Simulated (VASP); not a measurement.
# Band structure of WS₂, by element

Tungstenite (WS₂) (space group P6₃/mmc, No. 194); a = 3.180 Å and c = 12.500 Å. Computed with LDA in VASP (a plane-wave cutoff of 340 eV and 6 × 6 × 2 k-points). The size of the dots shows how much of each state lies on each element, as shares of the weight projected on atoms.

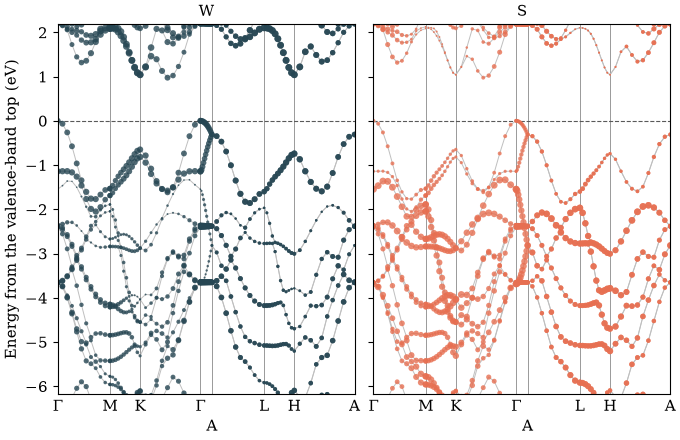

At the valence-band top, at Γ, 70 % of the weight lies on W and 30 % on S. At the conduction-band bottom, between K and Γ (about 45 % of the way from K), 70 % of the weight lies on W and 30 % on S. On the lines shown, the highest filled state is at Γ, the lowest empty one between K and Γ (about 45 % of the way from K). The gap between them is 0.97 eV and indirect; the smallest vertical gap is 1.69 eV, at K. Gaps from LDA tend to fall short of measured ones, often by a third or more. No spin–orbit coupling is included, which for W changes the bands noticeably.

The run (VASP, SCF and bands, LDA, WS2, 6 atoms, k-mesh 6×6×2, cutoff 340 eV) took 32 s on 8 MPI ranks of AMD EPYC 9R14 (Zen 4), shared host.
